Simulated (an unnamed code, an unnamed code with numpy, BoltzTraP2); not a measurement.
# Band extrema and thermoelectric coefficients of BN, part 3 of 4

Wanted: the gap, valleys, effective masses and constant-relaxation-time transport of BN.

unnamed code; DFT LDA, scalar-relativistic, plane waves, PAW.

So far. Step 5 (Bands over the whole zone): The path shows an indirect gap of 3.28 eV (valence top between A0 and Z, conduction bottom at T). The least direct gap is 4.43 eV. Step 8 (Curvature at the band edges): The refined gap is 3.273 eV, 125 meV under the value on the ground-state mesh, which misses an extremum.

## 9. Boltzmann transport at constant relaxation time

Boltzmann transport with one relaxation time: doping only moves the chemical potential, and τ drops out of the Seebeck and Hall coefficients.

This step: DFT LDA, scalar-relativistic, plane waves, PAW (unnamed code with numpy post-processing).

Numbers from this step:

- hole density-of-states mass at 300 K: 1.37 m_e, all valleys
- electron density-of-states mass at 300 K: 0.708 m_e, all valleys; rough where light
- gap used: 3.273 eV

Rigid bands, constant relaxation time; rows that the mesh does not resolve are left out. Transport, by row, the first 40 of 42 rows:

| T (K) | doping (cm^-3, + holes) | mu - E_VBM (eV) | S x (uV/K) | S y (uV/K) | S z (uV/K) | sigma/tau x (1/(Ω m s)) | sigma/tau y (1/(Ω m s)) | sigma/tau z (1/(Ω m s)) | kappa_e/tau x (W/(m K s)) | kappa_e/tau y (W/(m K s)) | kappa_e/tau z (W/(m K s)) | S² sigma/tau x (W/(m K² s)) | S² sigma/tau y (W/(m K² s)) | S² sigma/tau z (W/(m K² s)) | R_H, B along z (cm³/C) | Lorenz number (1e-8 V²/K²) | conductivity mass (m_e) | minority/majority carriers | mean S with tau ~ 1/DOS (uV/K) |
| --- | --- | --- | --- | --- | --- | --- | --- | --- | --- | --- | --- | --- | --- | --- | --- | --- | --- | --- | --- |
| 300 | -1.00e21 | 3.723 | -14.5 | -25.6 | -25.9 | 7.17e18 | 3.31e19 | 1.14e20 | 5.08e13 | 2.41e14 | 8.41e14 | 1.51e9 | 2.18e10 | 7.63e10 | -0.00638 | 2.45 | 0.548 | 1.20e-64 | -8 |
| 300 | -3.00e20 | 3.488 | -44.9 | -50.9 | -51.4 | 2.95e18 | 1.07e19 | 3.68e19 | 2.05e13 | 7.55e13 | 2.58e14 | 5.96e9 | 2.78e10 | 9.73e10 | -0.0209 | 2.34 | 0.502 | 3.40e-60 | -30.7 |
| 300 | 1.00e17 | 0.155 | 762.3 | 758.8 | 764.3 | 3.38e15 | 1.44e15 | 3.94e15 | 1.93e10 | 8.07e9 | 2.28e10 | 1.96e9 | 8.28e8 | 2.30e9 | 55 | 1.91 | 0.966 | 6.30e-51 | 713.7 |
| 300 | 1.00e18 | 0.0953 | 564 | 560.5 | 566 | 3.38e16 | 1.44e16 | 3.94e16 | 1.93e11 | 8.07e10 | 2.29e11 | 1.07e10 | 4.52e9 | 1.26e10 | 5.5 | 1.91 | 0.966 | 6.30e-53 | 515.5 |
| 300 | 3.00e18 | 0.0666 | 469.6 | 466.2 | 471.7 | 1.01e17 | 4.31e16 | 1.18e17 | 5.81e11 | 2.42e11 | 6.87e11 | 2.23e10 | 9.37e9 | 2.63e10 | 1.83 | 1.92 | 0.966 | 6.90e-54 | 421.3 |
| 300 | 1.00e19 | 0.0343 | 366.9 | 363.5 | 369 | 3.38e17 | 1.44e17 | 3.94e17 | 1.95e12 | 8.12e11 | 2.30e12 | 4.55e10 | 1.90e10 | 5.36e10 | 0.548 | 1.93 | 0.966 | 5.90e-55 | 319.2 |
| 300 | 3.00e19 | 0.0027 | 275.2 | 271.8 | 277.2 | 1.01e18 | 4.30e17 | 1.18e18 | 5.92e12 | 2.47e12 | 6.99e12 | 7.67e10 | 3.17e10 | 9.10e10 | 0.181 | 1.95 | 0.966 | 5.80e-56 | 229.2 |
| 300 | 1.00e20 | -0.0393 | 180.9 | 177.8 | 182.9 | 3.38e18 | 1.42e18 | 3.97e18 | 2.06e13 | 8.51e12 | 2.43e13 | 1.10e11 | 4.49e10 | 1.33e11 | 0.0526 | 2.03 | 0.965 | 3.40e-57 | 139.6 |
| 300 | 3.00e20 | -0.0964 | 109 | 106.5 | 110.4 | 1.01e19 | 4.18e18 | 1.20e19 | 6.61e13 | 2.70e13 | 7.88e13 | 1.20e11 | 4.74e10 | 1.47e11 | 0.0161 | 2.18 | 0.964 | 1.30e-58 | 75.1 |
| 300 | 1.00e21 | -0.2089 | 58.5 | 54.5 | 58.5 | 3.33e19 | 1.33e19 | 4.05e19 | 2.43e14 | 9.37e13 | 2.88e14 | 1.14e11 | 3.96e10 | 1.38e11 | 0.00366 | 2.39 | 0.97 | 4.90e-61 | 30.6 |
| 600 | -1.00e21 | 3.715 | -30.8 | -50.7 | -51.8 | 6.91e18 | 3.27e19 | 1.14e20 | 9.35e13 | 4.63e14 | 1.61e15 | 6.57e9 | 8.42e10 | 3.05e11 | -0.00642 | 2.36 | 0.552 | 8.70e-33 | -17.8 |
| 600 | -3.00e20 | 3.477 | -84.6 | -97.1 | -97.6 | 2.84e18 | 1.06e19 | 3.64e19 | 3.48e13 | 1.40e14 | 4.80e14 | 2.03e10 | 1.00e11 | 3.47e11 | -0.021 | 2.19 | 0.509 | 2.90e-30 | -61 |
| 600 | -1.00e20 | 3.354 | -152.5 | -164.6 | -165 | 1.06e18 | 3.63e18 | 1.24e19 | 1.19e13 | 4.42e13 | 1.52e14 | 2.45e10 | 9.83e10 | 3.38e11 | -0.0627 | 2.03 | 0.495 | 9.40e-29 | -120.5 |
| 600 | -3.00e19 | 3.265 | -244.1 | -256.6 | -256.6 | 3.32e17 | 1.10e18 | 3.75e18 | 3.53e12 | 1.27e13 | 4.39e13 | 1.98e10 | 7.22e10 | 2.47e11 | -0.209 | 1.94 | 0.49 | 1.70e-27 | -207.4 |
| 600 | -1.00e19 | 3.2 | -335 | -347.7 | -347.4 | 1.12e17 | 3.66e17 | 1.25e18 | 1.17e12 | 4.18e12 | 1.44e13 | 1.26e10 | 4.43e10 | 1.51e11 | -0.627 | 1.9 | 0.488 | 1.80e-26 | -296.5 |
| 600 | -3.00e18 | 3.135 | -437.4 | -450.1 | -449.8 | 3.38e16 | 1.10e17 | 3.76e17 | 3.50e11 | 1.25e12 | 4.31e12 | 6.48e9 | 2.23e10 | 7.62e10 | -2.09 | 1.89 | 0.487 | 2.10e-25 | -398.2 |
| 600 | -1.00e18 | 3.078 | -531.6 | -544.4 | -544.1 | 1.13e16 | 3.66e16 | 1.26e17 | 1.16e11 | 4.15e11 | 1.43e12 | 3.19e9 | 1.09e10 | 3.72e10 | -6.27 | 1.89 | 0.487 | 1.90e-24 | -492.3 |
| 600 | -1.00e17 | 2.958 | -729.9 | -742.7 | -742.3 | 1.13e15 | 3.66e15 | 1.26e16 | 1.16e10 | 4.15e10 | 1.43e11 | 6.03e8 | 2.02e9 | 6.92e9 | -62.7 | 1.89 | 0.487 | 2.00e-22 | -690.4 |
| 600 | 1.00e17 | 0.374 | 860.1 | 853.9 | 861.8 | 3.37e15 | 1.39e15 | 3.99e15 | 4.13e10 | 1.58e10 | 4.88e10 | 2.49e9 | 1.01e9 | 2.97e9 | 47 | 2.02 | 0.966 | 2.00e-22 | 803.9 |
| 600 | 1.00e18 | 0.2548 | 661.7 | 655.5 | 663.4 | 3.37e16 | 1.39e16 | 3.99e16 | 4.13e11 | 1.58e11 | 4.88e11 | 1.48e10 | 5.95e9 | 1.76e10 | 4.7 | 2.02 | 0.966 | 2.00e-24 | 605.6 |
| 600 | 3.00e18 | 0.1978 | 567.2 | 560.9 | 568.9 | 1.01e17 | 4.16e16 | 1.20e17 | 1.24e12 | 4.76e11 | 1.46e12 | 3.25e10 | 1.31e10 | 3.88e10 | 1.56 | 2.02 | 0.966 | 2.20e-25 | 511.1 |
| 600 | 1.00e19 | 0.1348 | 463.9 | 457.6 | 465.5 | 3.37e17 | 1.38e17 | 3.99e17 | 4.14e12 | 1.59e12 | 4.89e12 | 7.25e10 | 2.90e10 | 8.66e10 | 0.468 | 2.02 | 0.966 | 1.90e-26 | 407.9 |
| 600 | 3.00e19 | 0.0759 | 370.3 | 364 | 371.9 | 1.01e18 | 4.15e17 | 1.20e18 | 1.25e13 | 4.78e12 | 1.47e13 | 1.39e11 | 5.50e10 | 1.66e11 | 0.155 | 2.03 | 0.966 | 2.00e-27 | 314.8 |
| 600 | 1.00e20 | 0.0062 | 270.6 | 264.2 | 272 | 3.37e18 | 1.38e18 | 4.00e18 | 4.24e13 | 1.61e13 | 5.00e13 | 2.47e11 | 9.60e10 | 2.96e11 | 0.0453 | 2.07 | 0.966 | 1.60e-28 | 216.2 |
| 600 | 3.00e20 | -0.0708 | 186.6 | 179.7 | 187.5 | 1.01e19 | 4.07e18 | 1.21e19 | 1.32e14 | 4.97e13 | 1.56e14 | 3.52e11 | 1.31e11 | 4.24e11 | 0.014 | 2.15 | 0.967 | 1.20e-29 | 134.2 |
| 600 | 1.00e21 | -0.1946 | 114.4 | 104.8 | 113.7 | 3.36e19 | 1.30e19 | 4.04e19 | 4.78e14 | 1.72e14 | 5.65e14 | 4.40e11 | 1.43e11 | 5.22e11 | 0.0032 | 2.33 | 0.972 | 3.30e-31 | 62.7 |
| 900 | -1.00e21 | 3.701 | -59.2 | -75.3 | -77 | 6.67e18 | 3.21e19 | 1.12e20 | 1.68e14 | 6.58e14 | 2.31e15 | 2.34e10 | 1.82e11 | 6.62e11 | -0.0064 | 2.32 | 0.562 | 5.30e-22 | -29.1 |
| 900 | -3.00e20 | 3.457 | -117.9 | -136 | -136.9 | 2.68e18 | 1.04e19 | 3.58e19 | 4.67e13 | 1.97e14 | 6.84e14 | 3.72e10 | 1.93e11 | 6.72e11 | -0.0211 | 2.11 | 0.518 | 4.10e-20 | -89 |
| 900 | -1.00e20 | 3.317 | -196.1 | -213.2 | -213.9 | 9.81e17 | 3.56e18 | 1.22e19 | 1.56e13 | 6.35e13 | 2.20e14 | 3.77e10 | 1.62e11 | 5.58e11 | -0.0631 | 1.98 | 0.505 | 7.50e-19 | -161.8 |
| 900 | -3.00e19 | 3.203 | -293.1 | -310 | -310.6 | 3.06e17 | 1.08e18 | 3.68e18 | 4.66e12 | 1.87e13 | 6.46e13 | 2.62e10 | 1.03e11 | 3.55e11 | -0.21 | 1.93 | 0.501 | 1.10e-17 | -256 |
| 900 | -1.00e19 | 3.111 | -385.7 | -402.6 | -403.1 | 1.03e17 | 3.59e17 | 1.23e18 | 1.55e12 | 6.17e12 | 2.14e13 | 1.53e10 | 5.82e10 | 2.00e11 | -0.63 | 1.91 | 0.499 | 1.10e-16 | -347.6 |
| 900 | -3.00e18 | 3.016 | -488.7 | -505.6 | -506 | 3.10e16 | 1.08e17 | 3.70e17 | 4.64e11 | 1.85e12 | 6.40e12 | 7.41e9 | 2.76e10 | 9.47e10 | -2.1 | 1.9 | 0.499 | 1.20e-15 | -450.3 |
| 900 | -1.00e18 | 2.93 | -583.2 | -600.1 | -600.5 | 1.04e16 | 3.60e16 | 1.23e17 | 1.55e11 | 6.15e11 | 2.13e12 | 3.52e9 | 1.29e10 | 4.44e10 | -6.3 | 1.9 | 0.499 | 1.10e-14 | -544.7 |
| 900 | -1.00e17 | 2.751 | -781.5 | -798.4 | -798.8 | 1.04e15 | 3.60e15 | 1.23e16 | 1.55e10 | 6.15e10 | 2.13e11 | 6.33e8 | 2.29e9 | 7.86e9 | -63 | 1.9 | 0.499 | 1.10e-12 | -743 |
| 900 | 1.00e17 | 0.6164 | 924.8 | 913 | 924.9 | 3.37e15 | 1.33e15 | 4.01e15 | 6.59e10 | 2.31e10 | 7.69e10 | 2.88e9 | 1.11e9 | 3.43e9 | 38.6 | 2.12 | 0.971 | 1.10e-12 | 857 |
| 900 | 1.00e18 | 0.4378 | 726.4 | 714.6 | 726.5 | 3.37e16 | 1.33e16 | 4.01e16 | 6.59e11 | 2.32e11 | 7.69e11 | 1.78e10 | 6.78e9 | 2.12e10 | 3.86 | 2.12 | 0.971 | 1.10e-14 | 658.6 |
| 900 | 3.00e18 | 0.3524 | 631.8 | 620 | 631.9 | 1.01e17 | 3.98e16 | 1.20e17 | 1.98e12 | 6.95e11 | 2.31e12 | 4.03e10 | 1.53e10 | 4.80e10 | 1.29 | 2.12 | 0.971 | 1.20e-15 | 564 |
| 900 | 1.00e19 | 0.2585 | 528.3 | 516.5 | 528.4 | 3.37e17 | 1.33e17 | 4.01e17 | 6.59e12 | 2.32e12 | 7.70e12 | 9.40e10 | 3.54e10 | 1.12e11 | 0.385 | 2.12 | 0.971 | 1.10e-16 | 460.6 |
| 900 | 3.00e19 | 0.1717 | 434.3 | 422.5 | 434.4 | 1.01e18 | 3.98e17 | 1.20e18 | 1.98e13 | 6.96e12 | 2.31e13 | 1.91e11 | 7.10e10 | 2.27e11 | 0.127 | 2.13 | 0.972 | 1.20e-17 | 366.7 |
| 900 | 1.00e20 | 0.0727 | 333.1 | 321 | 332.9 | 3.37e18 | 1.32e18 | 4.01e18 | 6.65e13 | 2.33e13 | 7.77e13 | 3.73e11 | 1.36e11 | 4.45e11 | 0.0373 | 2.14 | 0.972 | 1.00e-18 | 265.7 |

Mean of the diagonal. Seebeck coefficient against p-type doping:

| p-type doping (cm^-3) | 300 K (μV/K) | 600 K (μV/K) | 900 K (μV/K) |
| --- | --- | --- | --- |
| 1.0e17 | 762 | 859 | 921 |
| 1.0e18 | 564 | 660 | 722 |
| 3.0e18 | 469 | 566 | 628 |
| 1.0e19 | 366 | 462 | 524 |
| 3.0e19 | 275 | 369 | 430 |
| 1.0e20 | 180 | 269 | 329 |
| 3.0e20 | 109 | 185 | 241 |
| 1.0e21 | 57.2 | 111 | 157 |

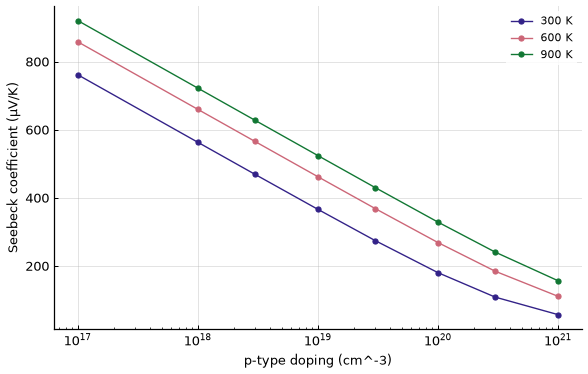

Seebeck coefficient, plotted against p-type doping.

The density of states has structure finer than the step of the table below, so its rows give means over 0.5 eV, whole bins alone (the curve runs from -1.5 to 4.74 eV). Peaks (eV: height): -1.22: 0.76, 4.58: 0.74.

Density of states against energy, zero at the valence-band maximum; means over each step:

| energy (eV) | density of states (states/eV/cell) |
| --- | --- |
| -1.0 | 0.577 |
| -0.5 | 0.342 |
| 0.0 | 0.0465 |
| 0.5 | 0 |
| 1.0 | 0 |
| 1.5 | 0 |
| 2.0 | 0 |
| 2.5 | 0 |
| 3.0 | 3.0e-5 |
| 3.5 | 0.0389 |
| 4.0 | 0.141 |

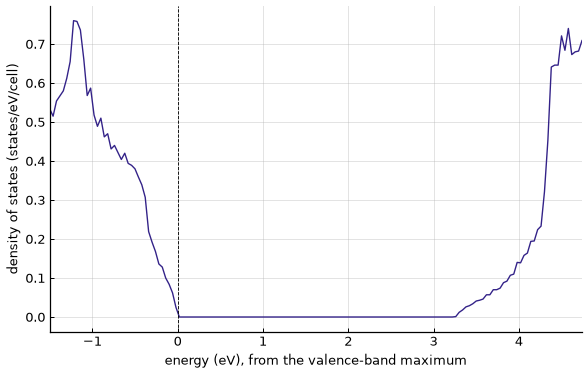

Density of states, plotted against energy.

Settings: bands on 12×12×12 points, 1688 star functions (5 a point), sums on 77×77×77; no shift of the gap.

The thermal density-of-states mass of electrons, 0.71 mₑ, agrees with 0.72 mₑ from the curvature and the valley count.

## 10. BoltzTraP2

A public code on the same bands checks the own sums.

This step: DFT LDA, scalar-relativistic, plane waves, PAW; rigid bands, constant relaxation time (BoltzTraP2 26.3.1).

Run with:

```sh
$ btp2 -vv -n 2 interpolate -m 5 -e -0.13 -E 0.13 boltztrap.boltztrap
$ btp2 -vv -n 2 integrate interpolation.bt2 300:801:250
```

Numbers of over 12 decimals in the logs are rounded to 6 here.

The program printed:

```text
[... loader messages cut ...]
INFO    │ successfully loaded a VASP calculation
INFO    │ Fermi energy: 0.241064
INFO    │ Number of independent second-order linear response tensors: 3
INFO    │ Nvalence (before BANDANA) = 8.0
INFO    │ BANDANA output
INFO    │ 2 -0.088385 0.125563 True
INFO    │ 3 0.027503 0.178638 True
INFO    │ 4 0.303487 0.547414 True
INFO    │ Nvalence (after BANDANA chops off low and high lying bands) = 4.0
INFO    │ there are 280 irreducible k points in the input
INFO    │ 1400 irreducible k points have been requested
INFO    │ 8 unique rotations
INFO    │ 11200 total k points in the sphere
INFO    │ 1600 irreducible k points have been generated
INFO    │ the interpolation took 0.166 s
INFO    │ about to save the results to <dir>
INFO    │ saving the results took 0.028 s
INFO    │ successfully loaded a BT2 calculation
INFO    │ Fermi energy: 0.241064
INFO    │ sucessfully loaded interpolation.bt2
INFO    │ rebuilding the bands took 0.14 s
INFO    │ computing the DOS took 0.0676 s
INFO    │ smoothing the DOS took 0.000634 s
INFO    │ Temperatures: [300. 550. 800.]
INFO    │ Fermi level from DFT: 0.241064
INFO    │ Refined Fermi level: 0.243224
INFO    │ Intrinsic chemical potential for each T: [0.24322405 0.24322405 0.24322405]
INFO    │ Chemical potentials: [-0.06413743 -0.06366274 -0.06318805 ...  0.52257884  0.52305353
INFO    │   0.52352822]
INFO    │ computing the FD moments took 0.436 s
INFO    │ trace output file: interpolation.trace
INFO    │ conductivity/seebeck output file: interpolation.condtens
INFO    │ Hall coefficient output file: interpolation.halltens
INFO    │ JSON output file: interpolation.btj
```

Wall time 4 s (2 threads of Arm Neoverse V2, shared host); peak memory 0.35 GiB; 4.1 s of CPU time.

(Continued in part 4 of 4.)

[Launcher and loader lines and one remark on files are left out of these logs.]

[Logs are printed without paths, hosts, clocks, repeated set-up lines and the standing remarks that a program may print on its own settings, such as how far it seeks lower states.]

[Hosts, paths, dates, database ids (printed as entryN), source tags and the programs' standing remarks are cut or masked in the printed files.]
